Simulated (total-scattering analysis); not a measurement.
# Pair distribution function of liquid BaO

Liquid BaO at 2780 K, in a periodic box of 512 atoms; classical molecular dynamics, Morse and Coulomb pair potential with partial charges (Pedone, Malavasi, Menziani, Cormack and Segre, J. Phys. Chem. B 110, 11780 (2006)). The density is 3.98 g/cm³. All curves are averages over 5.2 ps.

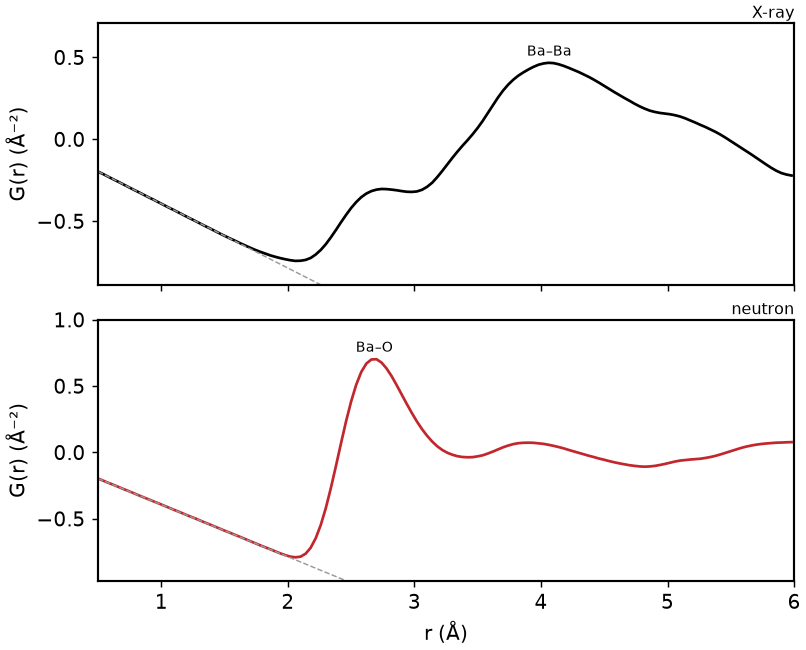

In the X-ray curve the peak at 4.07 Å comes mainly from Ba–Ba pairs. In the neutron curve the peak at 2.68 Å comes mainly from Ba–O pairs. X-rays bring out Ba–Ba (77 % of their weight at Q = 0, 22 % for neutrons), neutrons Ba–O (50 % against 22 %). Each Ba has 15.6 Ba neighbours up to 6.30 Å, the first minimum of that pair's own function. The dashed line is −4πρ₀r, with 0.0313 atoms per Å³; G(r) runs along it at small r, where there are no pairs. The curves include the broadening of a measurement up to Q = 20 Å⁻¹ with a Lorch window.

Unless a measurement is named, the values are calculated.

Run time: 2 min on 1 thread of Intel Xeon 6975P-C (Granite Rapids), shared host (LAMMPS, dynamics of 58060 steps in all, BaO, 512 atoms).
